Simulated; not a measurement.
# PH₂O (doublet): PBE, revPBE, r2SCAN, PBE0, B3LYP over vertical spin and charge gaps and displaced geometries, cc-pVDZ

Aim: run PH₂O (doublet) with these functionals over vertical spin and charge gaps and displaced geometries, and hold them against the top wave-function level at the same points.

The runs use an electronic-structure code, Gaussian basis; cc-pVDZ, all electrons in the functionals.

The runs, in order: PBE, revPBE, r2SCAN, PBE0, B3LYP, at charge 0, doublet; charge 0, quartet; charge 1, singlet; charge 1, triplet; displaced geometry v1; displaced geometry v2 (not every functional at every point).

27 further runs of the same task are left out: 4 for a known fault of the program, 11 that didn't finish, 12 set aside as unsound or not needed.

### Step 1. The system

The geometry is a PBE0/def2-TZVP stationary point (not a proven minimum).

4 atoms, charge 0, spin multiplicity 2.

Atoms are counted from 1 here; the program's logs count them from 0.

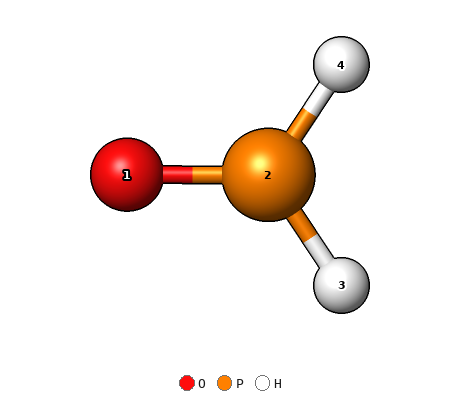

The structure; oxygen red, phosphorus orange, hydrogen white; atoms are numbered from 1 in the order of the file.

No dispersion term is added. B3LYP takes the VWN-RPA correlation.

The geometry shown and the zero of energy belong to the point charge 0, doublet. The yardstick, UCCSDT(Q), and other wave-function levels (R restricted, U unrestricted, valence and pair active spaces) come from earlier runs.

### Step 2. PBE, charge 0, doublet

File in.yaml:

```yaml
crystal:
  periodic: [false, false, false]
  atoms:
    - {symbol: O, position_ang: [0.000000, 0.000000, 1.033778]}
    - {symbol: P, position_ang: [0.000000, 0.000000, -0.454425]}
    - {symbol: H, position_ang: [0.000000, -1.166853, -1.222577]}
    - {symbol: H, position_ang: [0.000000, 1.166853, -1.222577]}
basis:
  gaussian: {orbitals: cc-pVDZ}
magnetization: {spin_polarized: true, initial_magnetization: 1}
hamiltonian: {xc: {name: PBE}}
output: {orbitals: {seedname: orbitals}}
```

The run is started by

```bash
> dft run in.yaml --threads 1 --pin off --events-out ev --progress --plain --max-ram 2393MiB
```

Standard output (excerpt; [...] marks lines left out):

```text
Functional definition: PBE
  name "PBE"
  cite "Perdew, Burke & Ernzerhof, Phys. Rev. Lett. 77, 3865 (1996) doi:10.1103/PhysRevLett.77.3865"
  parent pbe
[...]
513 factors; their error is unknown
[...]
mean field -11359.80231358 eV, -417.4650350736 hartree, gradient 7.4e-6 eV, S^2 0.752900; 0 other end points of the search recorded, 0 dependent functions left out
reference -11359.80233475 eV, -417.4650358513 hartree; 13, 12 occupied and 29, 30 virtual orbitals, 513 factors
Total energy: -11359.80233475 eV, -417.4650358513 hartree
```

Run time: 2.1 s. Hardware: 1 thread of Intel Xeon at 2.50GHz, shared host.

From the report: ⟨S²⟩ of the determinant 0.753 (pure doublet: 0.75).

### Step 3. PBE, charge 0, quartet

in.yaml: that of step 2 with these lines changed.

```diff
@@ -9,3 +9,3 @@
   gaussian: {orbitals: cc-pVDZ}
-magnetization: {spin_polarized: true, initial_magnetization: 1}
+magnetization: {spin_polarized: true, initial_magnetization: 3}
 hamiltonian: {xc: {name: PBE}}
```

Same command.

Standard output (excerpt; [...] marks lines left out):

```text
Functional definition: PBE
  name "PBE"
  cite "Perdew, Burke & Ernzerhof, Phys. Rev. Lett. 77, 3865 (1996) doi:10.1103/PhysRevLett.77.3865"
  parent pbe
[...]
513 factors; their error is unknown
[...]
mean field -11354.18914659 eV, -417.2587549914 hartree, gradient 2.0e-5 eV, S^2 3.755864; 4 other end points of the search recorded, 0 dependent functions left out
reference -11354.18917466 eV, -417.2587560231 hartree; 14, 11 occupied and 28, 31 virtual orbitals, 513 factors
Total energy: -11354.18917466 eV, -417.2587560231 hartree
```

Run time: 3.3 s. Hardware: 1 thread of Intel Xeon at 2.50GHz, shared host.

From the report: ⟨S²⟩ of the determinant 3.756 (pure quartet: 3.75).

From charge 0, doublet: +5.613 eV.

### Step 4. PBE, charge 1, singlet

in.yaml: that of step 3 with these lines changed.

```diff
@@ -9,3 +9,4 @@
   gaussian: {orbitals: cc-pVDZ}
-magnetization: {spin_polarized: true, initial_magnetization: 3}
+total_charge: 1
+magnetization: {spin_polarized: true, initial_magnetization: 0}
 hamiltonian: {xc: {name: PBE}}
```

Same command.

Standard output (excerpt; [...] marks lines left out):

```text
Functional definition: PBE
  name "PBE"
  cite "Perdew, Burke & Ernzerhof, Phys. Rev. Lett. 77, 3865 (1996) doi:10.1103/PhysRevLett.77.3865"
  parent pbe
[...]
513 factors; their error is unknown
[...]
mean field -11351.59523983 eV, -417.1634306761 hartree, gradient 3.4e-5 eV, S^2 0.000000; 0 other end points of the search recorded, 0 dependent functions left out
reference -11351.59526253 eV, -417.1634315103 hartree; 12, 12 occupied and 30, 30 virtual orbitals, 513 factors
Total energy: -11351.59526253 eV, -417.1634315103 hartree
```

It took 1.9 s on 1 thread of Intel Xeon at 2.50GHz, shared host.

From the report: ⟨S²⟩ of the determinant 0.000 (pure singlet: 0.00).

From charge 0, doublet: +8.207 eV.

### Step 5. PBE, charge 1, triplet

in.yaml: that of step 4 with these lines changed.

```diff
@@ -10,3 +10,3 @@
 total_charge: 1
-magnetization: {spin_polarized: true, initial_magnetization: 0}
+magnetization: {spin_polarized: true, initial_magnetization: 2}
 hamiltonian: {xc: {name: PBE}}
```

Same command.

Standard output (excerpt; [...] marks lines left out):

```text
Functional definition: PBE
  name "PBE"
  cite "Perdew, Burke & Ernzerhof, Phys. Rev. Lett. 77, 3865 (1996) doi:10.1103/PhysRevLett.77.3865"
  parent pbe
[...]
513 factors; their error is unknown
[...]
mean field -11348.60232964 eV, -417.0534432552 hartree, gradient 3.0e-5 eV, S^2 2.003753; 4 other end points of the search recorded, 0 dependent functions left out
reference -11348.60235214 eV, -417.0534440822 hartree; 13, 11 occupied and 29, 31 virtual orbitals, 513 factors
Total energy: -11348.60235214 eV, -417.0534440822 hartree
```

Wall time 3.9 s (1 thread of Intel Xeon at 2.50GHz, shared host).

From the report: ⟨S²⟩ of the determinant 2.004 (pure triplet: 2.00).

From charge 0, doublet: +11.200 eV.

### Step 6. PBE, displaced geometry v1

File in.yaml:

```yaml
crystal:
  periodic: [false, false, false]
  atoms:
    - {symbol: O, position_ang: [0.000702, 0.009722, 1.042429]}
    - {symbol: P, position_ang: [-0.000131, -0.006420, -0.456927]}
    - {symbol: H, position_ang: [0.047833, -1.113963, -1.267693]}
    - {symbol: H, position_ang: [-0.054944, 1.156929, -1.237890]}
basis:
  gaussian: {orbitals: cc-pVDZ}
magnetization: {spin_polarized: true, initial_magnetization: 1}
hamiltonian: {xc: {name: PBE}}
output: {orbitals: {seedname: orbitals}}
```

The command is unchanged.

Standard output (excerpt; [...] marks lines left out):

```text
Functional definition: PBE
  name "PBE"
  cite "Perdew, Burke & Ernzerhof, Phys. Rev. Lett. 77, 3865 (1996) doi:10.1103/PhysRevLett.77.3865"
  parent pbe
[...]
513 factors; their error is unknown
[...]
mean field -11359.81328594 eV, -417.4654383004 hartree, gradient 5.3e-5 eV, S^2 0.752840; 0 other end points of the search recorded, 0 dependent functions left out
reference -11359.81330710 eV, -417.4654390781 hartree; 13, 12 occupied and 29, 30 virtual orbitals, 513 factors
Total energy: -11359.81330710 eV, -417.4654390781 hartree
```

It took 1.8 s on 1 thread of Intel Xeon at 2.50GHz, shared host.

From the report: ⟨S²⟩ of the determinant 0.753 (pure doublet: 0.75).

From charge 0, doublet: -0.011 eV.

### Step 7. PBE, displaced geometry v2

File in.yaml:

```yaml
crystal:
  periodic: [false, false, false]
  atoms:
    - {symbol: O, position_ang: [0.106165, -0.003168, 1.025932]}
    - {symbol: P, position_ang: [-0.058709, 0.005206, -0.450677]}
    - {symbol: H, position_ang: [0.017911, -1.194071, -1.227009]}
    - {symbol: H, position_ang: [0.101020, 1.084366, -1.208795]}
basis:
  gaussian: {orbitals: cc-pVDZ}
magnetization: {spin_polarized: true, initial_magnetization: 1}
hamiltonian: {xc: {name: PBE}}
output: {orbitals: {seedname: orbitals}}
```

Same command.

Standard output (excerpt; [...] marks lines left out):

```text
Functional definition: PBE
  name "PBE"
  cite "Perdew, Burke & Ernzerhof, Phys. Rev. Lett. 77, 3865 (1996) doi:10.1103/PhysRevLett.77.3865"
  parent pbe
[...]
513 factors; their error is unknown
[...]
mean field -11359.79473180 eV, -417.4647564481 hartree, gradient 4.7e-5 eV, S^2 0.752573; 0 other end points of the search recorded, 0 dependent functions left out
reference -11359.79475280 eV, -417.4647572201 hartree; 13, 12 occupied and 29, 30 virtual orbitals, 513 factors
Total energy: -11359.79475280 eV, -417.4647572201 hartree
```

It took 2.5 s on 1 thread of Intel Xeon at 2.50GHz, shared host.

From the report: ⟨S²⟩ of the determinant 0.753 (pure doublet: 0.75).

From charge 0, doublet: +0.008 eV.

### Step 8. revPBE, charge 0, doublet

File in.yaml:

```yaml
crystal:
  periodic: [false, false, false]
  atoms:
    - {symbol: O, position_ang: [0.000000, 0.000000, 1.033778]}
    - {symbol: P, position_ang: [0.000000, 0.000000, -0.454425]}
    - {symbol: H, position_ang: [0.000000, -1.166853, -1.222577]}
    - {symbol: H, position_ang: [0.000000, 1.166853, -1.222577]}
basis:
  gaussian: {orbitals: cc-pVDZ}
magnetization: {spin_polarized: true, initial_magnetization: 1}
hamiltonian: {xc: {name: revPBE}}
```

The command is unchanged.

Standard output (excerpt; [...] marks lines left out):

```text
Functional definition: revPBE
  name "revPBE"
  cite "Zhang & Yang, Phys. Rev. Lett. 80, 890 (1998) doi:10.1103/PhysRevLett.80.890"
  cite "Perdew, Burke & Ernzerhof, Phys. Rev. Lett. 77, 3865 (1996) doi:10.1103/PhysRevLett.77.3865"
[...]
513 factors; their error is unknown
[...]
mean field -11363.97220998 eV, -417.6182759397 hartree, gradient 6.1e-5 eV, S^2 0.753229; 0 other end points of the search recorded, 0 dependent functions left out
reference -11363.97223629 eV, -417.6182769067 hartree; 13, 12 occupied and 29, 30 virtual orbitals, 513 factors
Total energy: -11363.97223629 eV, -417.6182769067 hartree
```

Run time: 2.3 s. Hardware: 1 thread of Intel Xeon at 2.50GHz, shared host.

From the report: ⟨S²⟩ of the determinant 0.753 (pure doublet: 0.75).

### Step 9. revPBE, charge 1, singlet

in.yaml: that of step 8 with these lines changed.

```diff
@@ -9,3 +9,4 @@
   gaussian: {orbitals: cc-pVDZ}
-magnetization: {spin_polarized: true, initial_magnetization: 1}
+total_charge: 1
+magnetization: {spin_polarized: true, initial_magnetization: 0}
 hamiltonian: {xc: {name: revPBE}}
```

The command is unchanged.

Standard output (excerpt; [...] marks lines left out):

```text
Functional definition: revPBE
  name "revPBE"
  cite "Zhang & Yang, Phys. Rev. Lett. 80, 890 (1998) doi:10.1103/PhysRevLett.80.890"
  cite "Perdew, Burke & Ernzerhof, Phys. Rev. Lett. 77, 3865 (1996) doi:10.1103/PhysRevLett.77.3865"
[...]
513 factors; their error is unknown
[...]
mean field -11355.80099486 eV, -417.3179893229 hartree, gradient 3.7e-5 eV, S^2 0.000000; 0 other end points of the search recorded, 0 dependent functions left out
reference -11355.80102313 eV, -417.3179903617 hartree; 12, 12 occupied and 30, 30 virtual orbitals, 513 factors
Total energy: -11355.80102313 eV, -417.3179903617 hartree
```

It took 1.9 s on 1 thread of Intel Xeon at 2.50GHz, shared host.

From the report: ⟨S²⟩ of the determinant 0.000 (pure singlet: 0.00).

From charge 0, doublet: +8.171 eV.

### Step 10. r2SCAN, charge 0, doublet

in.yaml: that of step 9 with these lines changed.

```diff
@@ -9,4 +9,4 @@
   gaussian: {orbitals: cc-pVDZ}
-total_charge: 1
-magnetization: {spin_polarized: true, initial_magnetization: 0}
-hamiltonian: {xc: {name: revPBE}}
+magnetization: {spin_polarized: true, initial_magnetization: 1}
+hamiltonian: {xc: {name: r2SCAN}}
+output: {forces: true}
```

Same command.

Standard output:

```text
Functional definition: r2SCAN
  name "r2SCAN"
  cite "Furness, Kaplan, Ning, Perdew & Sun, J. Phys. Chem. Lett. 11, 8208 (2020) doi:10.1021/acs.jpclett.0c02405"
  cite "Furness, Kaplan, Ning, Perdew & Sun, J. Phys. Chem. Lett. 11, 9248 (2020) doi:10.1021/acs.jpclett.0c03077"
  parent r2scan
  parameter k0 = 0.174
  parameter k1 = 0.065
  parameter a1 = 4.9479
  exchange = r2scan_x(k0 = k0, k1 = k1, a1 = a1)
  correlation = r2scan_c
513 factors; their error is unknown
mean field evaluation 1: about -11359.3693 eV, gradient 3.7e1 eV
mean field evaluation 2: about -11283.4738 eV, gradient 1.2e2 eV
mean field evaluation 4: about -11364.5801 eV, gradient 3.5e0 eV
mean field evaluation 8: about -11364.6292 eV, gradient 6.1e-2 eV
mean field evaluation 16: about -11364.6292 eV, gradient 1.9e-5 eV
mean field -11364.62919928 eV, -417.6424198513 hartree, gradient 1.9e-5 eV, S^2 0.756898; 0 other end points of the search recorded, 0 dependent functions left out
the calculation of the forces begins
reference -11364.62920593 eV, -417.6424200957 hartree; 13, 12 occupied and 29, 30 virtual orbitals, 513 factors
Total energy: -11364.62920593 eV, -417.6424200957 hartree
Atom 0 at     0.000000     0.000000     1.033778 Å, force     0.000000    -0.000000     2.561400 eV/Å
Atom 1 at     0.000000     0.000000    -0.454425 Å, force     0.000000    -0.000000    -2.024977 eV/Å
Atom 2 at     0.000000    -1.166853    -1.222577 Å, force    -0.000000    -0.252423    -0.268211 eV/Å
Atom 3 at     0.000000     1.166853    -1.222577 Å, force    -0.000000     0.252423    -0.268211 eV/Å
Dipole moment:     0.000000    -0.000000    -0.649215 e Å
```

Run time: 4.1 s. Hardware: 1 thread of Intel Xeon at 2.50GHz, shared host.

From the report: ⟨S²⟩ of the determinant 0.757 (pure doublet: 0.75).

### Step 11. r2SCAN, charge 0, quartet

in.yaml: that of step 10 with these lines changed.

```diff
@@ -9,4 +9,3 @@
   gaussian: {orbitals: cc-pVDZ}
-magnetization: {spin_polarized: true, initial_magnetization: 1}
+magnetization: {spin_polarized: true, initial_magnetization: 3}
 hamiltonian: {xc: {name: r2SCAN}}
-output: {forces: true}
```

The command is unchanged.

Standard output (excerpt; [...] marks lines left out):

```text
Functional definition: r2SCAN
  name "r2SCAN"
  cite "Furness, Kaplan, Ning, Perdew & Sun, J. Phys. Chem. Lett. 11, 8208 (2020) doi:10.1021/acs.jpclett.0c02405"
  cite "Furness, Kaplan, Ning, Perdew & Sun, J. Phys. Chem. Lett. 11, 9248 (2020) doi:10.1021/acs.jpclett.0c03077"
  parent r2scan
[...]
513 factors; their error is unknown
[...]
mean field -11359.10718256 eV, -417.4394894796 hartree, gradient 5.2e-5 eV, S^2 3.764485; 1 other end points of the search recorded, 0 dependent functions left out
reference -11359.10719017 eV, -417.4394897595 hartree; 14, 11 occupied and 28, 31 virtual orbitals, 513 factors
Total energy: -11359.10719017 eV, -417.4394897595 hartree
```

Wall time 3.7 s (1 thread of Intel Xeon at 2.50GHz, shared host).

From the report: ⟨S²⟩ of the determinant 3.764 (pure quartet: 3.75).

From charge 0, doublet: +5.522 eV.

### Step 12. r2SCAN, charge 1, singlet

in.yaml: that of step 11 with these lines changed.

```diff
@@ -9,3 +9,5 @@
   gaussian: {orbitals: cc-pVDZ}
-magnetization: {spin_polarized: true, initial_magnetization: 3}
+total_charge: 1
+magnetization: {spin_polarized: true, initial_magnetization: 0}
 hamiltonian: {xc: {name: r2SCAN}}
+output: {forces: true}
```

Launched as before.

Standard output (excerpt; [...] marks lines left out):

```text
Functional definition: r2SCAN
  name "r2SCAN"
  cite "Furness, Kaplan, Ning, Perdew & Sun, J. Phys. Chem. Lett. 11, 8208 (2020) doi:10.1021/acs.jpclett.0c02405"
  cite "Furness, Kaplan, Ning, Perdew & Sun, J. Phys. Chem. Lett. 11, 9248 (2020) doi:10.1021/acs.jpclett.0c03077"
  parent r2scan
[...]
513 factors; their error is unknown
[...]
Total energy: -11356.19941068 eV, -417.3326308342 hartree
Atom 0 at     0.000000     0.000000     1.033778 Å, force    -0.000000    -0.000000    -0.653666 eV/Å
Atom 1 at     0.000000     0.000000    -0.454425 Å, force    -0.000000    -0.000000     1.151934 eV/Å
Atom 2 at     0.000000    -1.166853    -1.222577 Å, force     0.000000    -0.653064    -0.249134 eV/Å
Atom 3 at     0.000000     1.166853    -1.222577 Å, force     0.000000     0.653064    -0.249134 eV/Å
Dipole moment:     0.000000    -0.000000    -0.950610 e Å
```

It took 4.5 s on 1 thread of Intel Xeon at 2.50GHz, shared host.

From the report: ⟨S²⟩ of the determinant 0.000 (pure singlet: 0.00).

From charge 0, doublet: +8.430 eV.

[end of part 1 of 3]
